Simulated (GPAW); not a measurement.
# Cu2Se (Fm-3m): the Cu K absorption edge

Aim: the near-edge shape at the Cu K edge of Cu2Se (Fm-3m), and what the core hole does to it.

Calculated with GPAW 26.7.0; X-ray absorption from dipole matrix elements to empty bands, plane-wave PAW LDA.

### 1. Starting point

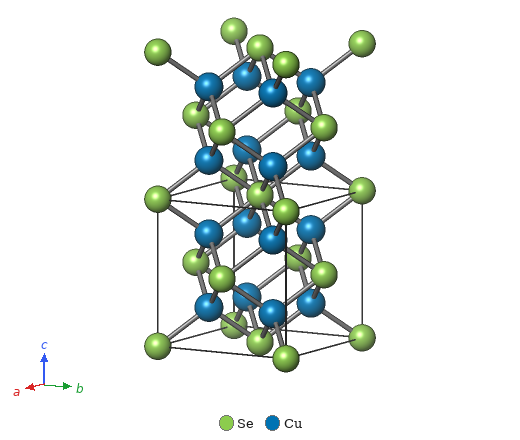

The cell as given, from a free direction (selenium green, copper blue). 1×1×2 cells are drawn. This picture shows the conventional cell, with its axes. Some periodic images of atoms are drawn too.

Structure file:

```cif
data_structure
_symmetry_space_group_name_H-M 'Fm-3m'
_symmetry_Int_Tables_number 225
_cell_length_a 5.8020
_cell_length_b 5.8020
_cell_length_c 5.8020
_cell_angle_alpha 90.000
_cell_angle_beta 90.000
_cell_angle_gamma 90.000
_cell_volume 195.32
loop_
_atom_site_label
_atom_site_type_symbol
_atom_site_symmetry_multiplicity
_atom_site_Wyckoff_symbol
_atom_site_fract_x
_atom_site_fract_y
_atom_site_fract_z
_atom_site_occupancy
Se1 Se 4 a 0.00000 0.00000 0.00000 1
Cu1 Cu 8 c 0.25000 0.75000 0.75000 1
```

### 2. The field without a hole

A plain self-consistent run shows whether there is a gap, which decides the set-up of the core-hole run.

The input, scf.py:

```python
import numpy as np
from ase import Atoms
from ase.parallel import parprint, paropen
from gpaw import GPAW, PW, FermiDirac, Mixer, MixerDif, setup_paths
from gpaw.test import gen
setup_paths.insert(0, '.')
gen('Cu', name='nch1s', xcname='LDA', corehole=(1, 0, 0), write_xml=True)
from gpaw.mpi import world
world.barrier()

atoms = Atoms('SeCu2',
    cell=[[0, 2.901009, 2.901009],
     [2.901009, 0, 2.901009],
     [2.901009, 2.901009, 0]],
    scaled_positions=[[0, 0, 0],
     [0.25, 0.25, 0.25],
     [0.75, 0.75, 0.75]],
    pbc=True)
atoms.calc = calc = GPAW(legacy_gpaw=True, mode=PW(430), xc='LDA', setups={1: 'nch1s'},
    kpts={'size': (7, 7, 7), 'gamma': True}, occupations=FermiDirac(0.05),
    charge=0, mixer=Mixer(0.1, 5, 50), maxiter=150,
    convergence={'density': 0.0001}, txt='scf.txt')
energy = atoms.get_potential_energy() + calc.get_reference_energy()
ef = calc.get_fermi_level()
out = dict(energy=energy, fermi=ef, forces=atoms.get_forces().tolist())
parprint(f'all-electron energy {energy:.4f} eV, Fermi level {ef:.4f} eV')
ev = np.array([[calc.get_eigenvalues(k, s) for k in range(len(calc.get_ibz_k_points()))] for s in range(calc.get_number_of_spins())])
out['homo'], out['lumo'], out['counts'] = ev[ev < ef].max(), ev[ev > ef].min(), sorted(set((ev < ef).sum((0, 2)).tolist()))
out['filled'] = (ev[:, 0] < ef).sum(1).tolist()
import json
with paropen('out.json', 'w') as f:
    json.dump(out, f)
```

Run with:

```console
$ OMP_NUM_THREADS=1 mpirun -n 4 gpaw python scf.py
```

Numbers of over 12 decimals in the logs are rounded to 6 here.

The program printed:

```text
Input parameters:
  convergence: {density: 0.0001}
  kpts: {gamma: True,
         size: (7, 7, 7)}
  maxiter: 150
  mixer: {backend: pulay,
          beta: 0.1,
          method: separate,
          nmaxold: 5,
          weight: 50}
  mode: {ecut: 430.0,
         name: pw}
  occupations: {fixmagmom: False,
                name: fermi-dirac,
                width: 0.05}
  setups: {1: nch1s}

Initialize ...

[... PAW data sets ...]

Reference energy: -155919.367741  # eV

Spin-paired calculation

[... convergence settings ...]
Symmetries present (total): 24
  [... symmetry matrices ...]

343 k-points: 7 x 7 x 7 Monkhorst-Pack grid
20 k-points in the irreducible part of the Brillouin zone
       k-points in crystal coordinates                weights
   0:     0.00000000    0.00000000    0.00000000          1/343
   1:     0.14285714    0.14285714    0.00000000          6/343
   2:     0.14285714    0.14285714    0.14285714          8/343
   3:     0.28571429    0.14285714    0.14285714         12/343
   4:     0.28571429    0.28571429    0.00000000          6/343
   5:     0.28571429    0.28571429    0.14285714         24/343
   6:     0.28571429    0.28571429    0.28571429          8/343
   7:     0.42857143   -0.28571429   -0.28571429         12/343
   8:     0.42857143    0.28571429   -0.42857143         48/343
   9:     0.42857143    0.28571429   -0.28571429         24/343
          ...
  19:     0.42857143    0.42857143    0.42857143          8/343

Wave functions: Plane wave expansion
  Cutoff energy: 430.000 eV
  Number of coefficients (min, max): 965, 999
  Pulay-stress correction: 0.000000 eV/Ang^3 (de/decut=0.000000)
  Using FFTW library
  Wavefunction extrapolation:
    Improved wavefunction reuse through dual PAW basis

Occupation numbers: Fermi-Dirac:
  width: 0.0500  # eV

Eigensolver
   Davidson(niter=2)

Densities:
  Coarse grid: 20*20*20 grid
  Fine grid: 40*40*40 grid
  Total Charge: 0.000000

Density mixing:
  Method: separate
  Backend: pulay
  Linear mixing parameter: 0.1
  old densities: 5
  Width of damping distribution: 1.1
  Damping of long wavelength oscillations: 50

[... Hamiltonian set-up ...]
Number of atoms: 3
Number of atomic orbitals: 22
Number of bands in calculation: 21
Number of valence electrons: 28
Bands to converge: occupied

... initialized

Initializing position-dependent things.

Density initialized from atomic densities
Creating initial wave functions:
  21 bands from LCAO basis set

                     Cu

            Cu

       Se

Atomic positions and initial magnetic moments

Positions:
   0 Se     0.000000    0.000000    0.000000    ( 0.0000,  0.0000,  0.0000)
   1 Cu     1.450505    1.450505    1.450505    ( 0.0000,  0.0000,  0.0000)
   2 Cu     4.351514    4.351514    4.351514    ( 0.0000,  0.0000,  0.0000)

Unit cell:
           periodic     x           y           z      points  spacing
  1. axis:    yes    0.000000    2.901009    2.901009    20     0.1675
  2. axis:    yes    2.901009    0.000000    2.901009    20     0.1675
  3. axis:    yes    2.901009    2.901009    0.000000    20     0.1675

  Lengths:   4.102646   4.102646   4.102646
  Angles:   60.000000  60.000000  60.000000

Effective grid spacing dv^(1/3) = 0.1828

iter:   1   -14.163560
iter:   2   -13.480698   -1.47  -1.38
iter:   3   -13.201607   -1.20  -1.53
iter:   4   -13.230628   -1.94  -1.73
iter:   5   -13.167590   -2.48  -1.77
iter:   6   -13.171874   -1.99  -2.30
iter:   7   -13.155361   -3.22  -2.35
iter:   8   -13.153225   -3.39  -2.79
iter:   9   -13.153242c  -5.09  -3.55
iter:  10   -13.153299c  -5.35  -3.68
iter:  11   -13.153252c  -5.61  -3.83
iter:  12   -13.153255c  -7.46c -4.55c

Converged after 12 iterations.

Dipole moment: (0.000000, 0.000000, 0.000000) |e|*Ang

Energy contributions relative to reference atoms: (reference = -155919.367741)

Kinetic:         -5.069994
Potential:       +2.713476
External:        +0.000000
XC:             -10.916389
Entropy (-ST):   -0.004021
Local:           +0.121661
SIC:             +0.000000
--------------------------
Free energy:    -13.155265
Extrapolated:   -13.153255

Showing only first 2 kpts
 Kpt  Band  Eigenvalues  Occupancy
  0    12      7.15679    0.34894
  0    13      7.15679    0.34894
  0    14      7.15679    0.34894
  0    15     10.21505    0.00000

  1    12      6.55355    1.99995
  1    13      6.55355    1.99995
  1    14      7.95839    0.00000
  1    15      9.46583    0.00000

Fermi level: 7.07908

No gap
No difference between direct/indirect transitions

Forces in eV/Ang:
  0 Se    0.00000    0.00000   -0.00000
  1 Cu    0.00000   -0.00000   -0.00000
  2 Cu    0.00000   -0.00000   -0.00000
Scalar-relativistic atomic LDA calculation for Cu (Copper, Z=29)
Core hole in 1s state (1s occupation: 2.0)
600 radial gridpoints.
|------------------------------------------------|
|------------------------------------------------|
[... the atom generator's iteration count ...]

Energy contributions:
-------------------------
Kinetic:    +1675.285700
XC:           -64.895881
Potential:  -3262.312180
-------------------------
Total:      -1651.922361

state      eigenvalue         ekin         rmax
-----------------------------------------------
1s^2.0 :  -324.467727   418.664247        0.034
2s^2.0 :   -38.956231    78.634526        0.197
2p^6.0 :   -33.679353    76.825479        0.158
3s^2.0 :    -4.193271    17.288793        0.614
3p^6.0 :    -2.647366    15.189343        0.619
3d^10.0:    -0.195673     9.285239        0.600
4s^1.0 :    -0.178486     1.169252        2.257
4p^0.0 :    -0.028757     0.396770        3.504
-----------------------------------------------
(units: Bohr and Hartree)

Generating PAW setup
Kinetic energy of the core from tauc = 1596.294566
Cutoffs:
rc(s)=2.200
rc(p)=2.200
rc(d)=2.000
rc(vbar)=1.800
rc(comp)=2.000
rc(nct)=2.200

Kinetic energy of the core states: 1581.264061
Charge: 0.0
Core electrons: 18.0
Valence electrons: 11.0
Pseudo-core charge: 0.387458
Shape function alpha=2.500
Pseudo-electron charge 4.216968
state    eigenvalue         norm
--------------------------------
4s(1) :    -0.178486     1.057125
*s    :     0.821514
4p(0) :    -0.028757     1.001617
*p    :     0.971243
3d(10):    -0.195673     0.277238
*d    :     0.804327
--------------------------------

Diagonalizing with gridspacing h=0.050

state   all-electron     PAW
-------------------------------
4s:      -0.178486    -0.178572
4p:      -0.028757    -0.028678
3d:      -0.195673    -0.196155
*f:                    0.071609
-------------------------------
all-electron energy -155932.5210 eV, Fermi level 7.0791 eV
```

Run time: 8 s. Hardware: 4 MPI ranks of Arm Neoverse V1, shared host; peak memory 0.17 GiB; 31 s of CPU time.

The mesh shows no gap, so the system is treated as a metal and the core electron is put at the Fermi level (neutral cell).

### 3. Spectrum without a core hole, Cu atom 2

Without a hole the spectrum is the empty density of states of the right symmetry on the absorber, weighted by matrix elements. It needs only the small cell and serves as the baseline. The data set with a hole of occupation 0 only carries the core orbital.

The absorber has 4 Se at 2.51 Å (tetrahedral, site symmetry -43m).

The input, xas.py:

```python
import numpy as np
from ase import Atoms
from ase.parallel import parprint, paropen
from gpaw import GPAW, PW, FermiDirac, Mixer, MixerDif, setup_paths
from gpaw.test import gen
setup_paths.insert(0, '.')
gen('Cu', name='nch1s', xcname='LDA', corehole=(1, 0, 0), write_xml=True)
from gpaw.mpi import world
world.barrier()

atoms = Atoms('SeCu2',
    cell=[[0, 2.901009, 2.901009],
     [2.901009, 0, 2.901009],
     [2.901009, 2.901009, 0]],
    scaled_positions=[[0, 0, 0],
     [0.25, 0.25, 0.25],
     [0.75, 0.75, 0.75]],
    pbc=True)
atoms.calc = calc = GPAW(legacy_gpaw=True, mode=PW(430), xc='LDA', setups={1: 'nch1s'},
    kpts={'size': (10, 10, 10), 'gamma': True}, occupations=FermiDirac(0.1),
    charge=0, mixer=Mixer(0.1, 5, 50), maxiter=150,
    convergence={'density': 0.0001}, txt='scf.txt')
energy = atoms.get_potential_energy() + calc.get_reference_energy()
ef = calc.get_fermi_level()
out = dict(energy=energy, fermi=ef, forces=atoms.get_forces().tolist())
parprint(f'all-electron energy {energy:.4f} eV, Fermi level {ef:.4f} eV')
ev = np.array([[calc.get_eigenvalues(k, s) for k in range(len(calc.get_ibz_k_points()))] for s in range(calc.get_number_of_spins())])
out['homo'], out['lumo'], out['counts'] = ev[ev < ef].max(), ev[ev > ef].min(), sorted(set((ev < ef).sum((0, 2)).tolist()))
out['filled'] = (ev[:, 0] < ef).sum(1).tolist()

from ase.units import Ha
from gpaw.xas import dipole_matrix_elements
nb = int(calc.get_number_of_electrons() / 2) + 32
top = nb
nscf = calc.fixed_density(kpts={'size': (6, 6, 6), 'gamma': True},
    convergence={'eigenstates': 1.0}, txt='nscf.txt')
nscf.diagonalize_full_hamiltonian(nbands=nb)
cell = atoms.cell.array
ops = [cell.T @ U.T @ np.linalg.inv(cell.T) for U in nscf.wfs.kd.symmetry.op_scc]
E = np.arange(-25, 34, 0.1)
fwhm = np.interp(E, [4, 25], [1.55, 3.5])
Y, X, zero, highest = 0, 0, 1e9, 1e9
for spin in range(nscf.get_number_of_spins()):
    wfs = nscf.wfs
    A = dipole_matrix_elements(wfs.setups[1])
    eps = np.zeros((wfs.kd.nibzkpts, nb))
    d = np.zeros((3, A.shape[1], wfs.kd.nibzkpts, nb), complex)
    for kpt in wfs.kpt_u:
        if kpt.s == spin and 1 in kpt.P_ani:
            eps[kpt.k] = kpt.eps_n * Ha
            d[:, :, kpt.k] = (kpt.weight * wfs.nspins / 2) ** 0.5 * np.inner(A, kpt.P_ani[1])
    world.sum(eps)
    world.sum(d)
    T = np.einsum('amkn,bmkn->abkn', d, d.conj()).real
    T = sum(np.einsum('ai,ijkn,bj->abkn', R, T, R) for R in ops) / len(ops)
    empty = eps > ef
    zero, highest = min(zero, eps[empty].min()), min(highest, eps[:, top - 1].min())
    lines = [(eps, T, empty)] if spin == 0 else lines + [(eps, T, empty)]
for eps, T, empty in lines:
    f = np.einsum('aakn->akn', T).reshape(3, -1)
    x = eps.ravel() - zero
    w = np.interp(x, E, fwhm) / 2.35482
    g = np.exp(-0.5 * ((E[:, None] - x) / w) ** 2) / (w * (2 * np.pi) ** 0.5)
    Y = Y + (f * empty.ravel()) @ g.T
    X = X + (f * ~empty.ravel()) @ g.T
out.update(E=E.round(2).tolist(), xas=Y.tolist(), xes=X.tolist(), zero=zero, valid=highest - zero, nk=len(eps), nb=nb)
for i in range(0, len(E), 10):
    parprint(f'{E[i]:7.2f}', *(f'{v:10.3e}' for v in Y[:, i]))
import json
with paropen('out.json', 'w') as f:
    json.dump(out, f)
```

Run with:

```console
$ OMP_NUM_THREADS=1 mpirun -n 4 gpaw python xas.py
```

The program printed:

```text
Input parameters:
  convergence: {density: 0.0001}
  kpts: {gamma: True,
         size: (10, 10, 10)}
  maxiter: 150
  mixer: {backend: pulay,
          beta: 0.1,
          method: separate,
          nmaxold: 5,
          weight: 50}
  mode: {ecut: 430.0,
         name: pw}
  occupations: {fixmagmom: False,
                name: fermi-dirac,
                width: 0.1}
  setups: {1: nch1s}

Initialize ...

[...]
*d    :     0.804327
--------------------------------

Diagonalizing with gridspacing h=0.050

state   all-electron     PAW
-------------------------------
4s:      -0.178486    -0.178572
4p:      -0.028757    -0.028678
3d:      -0.195673    -0.196155
*f:                    0.071609
-------------------------------
all-electron energy -155932.5329 eV, Fermi level 7.1075 eV
[...]
32.00  1.838e-07  1.838e-07  1.838e-07
  33.00  1.548e-07  1.548e-07  1.548e-07
[key lines of the parts left out:]
Converged after 13 iterations.
Dipole moment: (0.000000, 0.000000, 0.000000) |e|*Ang
Free energy:    -13.170753
Fermi level: 7.10746
```

Elapsed: 21 s, on 4 MPI ranks; peak memory 0.31 GiB.

The Cu K spectrum, Cu atom 2, no core hole (energy from the lowest empty level; intensity scaled to a mean of 1 over the first 20 eV):

```
E (eV)  intensity
  -2.0       0.00
  -0.5       0.02
   1.0       0.25
   2.5       0.52
   4.0       0.96
   5.5       0.81
   7.0       0.95
   8.5       1.01
  10.0       1.28
  11.5       1.46
  13.0       1.61
  14.5       1.64
  16.0       1.11
  17.5       0.78
  19.0       0.76
  20.5       0.91
  22.0       0.96
  23.5       0.92
  25.0       1.07
  26.5       1.15
  28.0       1.00
  29.5       1.02
  31.0       1.13
```

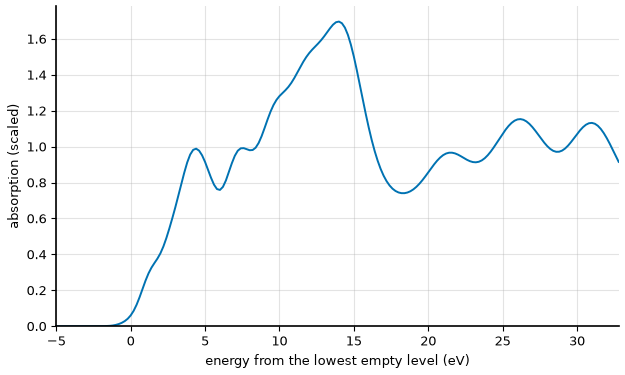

The Cu K edge, Cu atom 2, no core hole: main maxima at 4.4, 14.0 and 26.2 eV.

Main maxima below 30 eV (height): 4.4 eV (0.99), 14.0 eV (1.70), 21.6 eV (0.97) and 26.2 eV (1.15). A K edge sees empty p states on the absorber.

The same matrix elements for filled bands give the Cu K emission of Cu atom 2 (ground-state approximation; energy from the lowest empty level, largest value 1):

```
E (eV)  emission
 -24.0      0.00
 -22.5      0.00
 -21.0      0.00
 -19.5      0.00
 -18.0      0.00
 -16.5      0.00
 -15.0      0.15
 -13.5      0.06
 -12.0      0.00
 -10.5      0.00
  -9.0      0.00
  -7.5      0.21
  -6.0      0.75
  -4.5      0.58
  -3.0      0.48
  -1.5      0.54
   0.0      0.17
   1.5      0.00
   3.0      0.00
```

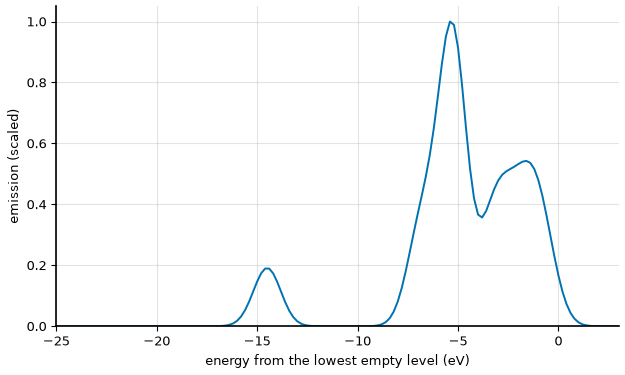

X-ray emission from the filled bands.

Emission maxima: -14.6 eV (0.19), -5.4 eV (1.00) and -1.6 eV (0.54).

### 4. Reference energy of the supercell

The photon energy needs a difference of total energies, so the cell and mesh of the coming hole run are first run without a hole.

scf.py: that of step 2 with these lines changed.

```diff
@@ -10,12 +10,27 @@
 
-atoms = Atoms('SeCu2',
-    cell=[[0, 2.901009, 2.901009],
-     [2.901009, 0, 2.901009],
-     [2.901009, 2.901009, 0]],
+atoms = Atoms('Se6Cu12',
+    cell=[[2.901009, 5.802018, 2.901009],
+     [5.802018, -2.901009, -2.901009],
+     [-2.901009, 5.802018, -2.901009]],
     scaled_positions=[[0, 0, 0],
-     [0.25, 0.25, 0.25],
-     [0.75, 0.75, 0.75]],
+     [0.5, 0.33333333, 0.16666667],
+     [0, 0.66666667, 0.33333333],
+     [0, 0.33333333, 0.66666667],
+     [0.5, 0.66666667, 0.83333333],
+     [0.5, 0, 0.5],
+     [0.375, 0, 0.875],
+     [0.875, 0.33333333, 0.04166667],
+     [0.375, 0.66666667, 0.20833333],
+     [0.375, 0.33333333, 0.54166667],
+     [0.875, 0.66666667, 0.70833333],
+     [0.875, 0, 0.375],
+     [0.125, 0, 0.625],
+     [0.625, 0.33333333, 0.79166667],
+     [0.125, 0.66666667, 0.95833333],
+     [0.125, 0.33333333, 0.29166667],
+     [0.625, 0.66666667, 0.45833333],
+     [0.625, 0, 0.125]],
     pbc=True)
-atoms.calc = calc = GPAW(legacy_gpaw=True, mode=PW(430), xc='LDA', setups={1: 'nch1s'},
-    kpts={'size': (7, 7, 7), 'gamma': True}, occupations=FermiDirac(0.05),
+atoms.calc = calc = GPAW(legacy_gpaw=True, mode=PW(430), xc='LDA', setups={6: 'nch1s'},
+    kpts={'size': (3, 3, 3), 'gamma': True}, occupations=FermiDirac(0.1),
     charge=0, mixer=Mixer(0.1, 5, 50), maxiter=150,
```

Run with:

```console
$ OMP_NUM_THREADS=1 mpirun -n 4 gpaw python scf.py
```

The program printed:

```text
Input parameters:
  convergence: {density: 0.0001}
  kpts: {gamma: True,
         size: (3, 3, 3)}
  maxiter: 150
  mixer: {backend: pulay,
          beta: 0.1,
          method: separate,
          nmaxold: 5,
          weight: 50}
  mode: {ecut: 430.0,
         name: pw}
  occupations: {fixmagmom: False,
                name: fermi-dirac,
                width: 0.1}
  setups: {6: nch1s}

Initialize ...

[...]
*s    :     0.821514
4p(0) :    -0.028757     1.001617
*p    :     0.971243
3d(10):    -0.195673     0.277238
*d    :     0.804327
--------------------------------

Diagonalizing with gridspacing h=0.050

state   all-electron     PAW
-------------------------------
4s:      -0.178486    -0.178572
4p:      -0.028757    -0.028678
3d:      -0.195673    -0.196155
*f:                    0.071609
-------------------------------
all-electron energy -935595.1289 eV, Fermi level 7.0606 eV
[key lines of the parts left out:]
Converged after 15 iterations.
Dipole moment: (0.000000, -0.000000, 0.000000) |e|*Ang
Free energy:    -78.968950
Fermi level: 7.06062
```

It took 72 s on 4 MPI ranks; peak memory 0.29 GiB; 4.8 min of CPU time.

Reference energy: -935595.129 eV with the cores included.

[end of part 1 of 3]

[Banner, clock and machine lines of the logs are left out without a mark of their own.]

[Logs are printed without paths, hosts, clocks, repeated set-up lines and the standing remarks that a program may print on its own settings, such as how far it seeks lower states.]

[Hosts, paths, dates, database ids (printed as entryN), source tags and the programs' standing remarks are cut or masked in the printed files.]

[Lists of maxima count a maximum above −3 eV only where it reaches 4 % of the highest in the window and stands out from its surroundings by 2 % of it (1.5 % where it reaches 55 %); shoulders and weaker maxima are passed over, and of the rest the first, up to two pre-edge ones and the few strongest are named.]
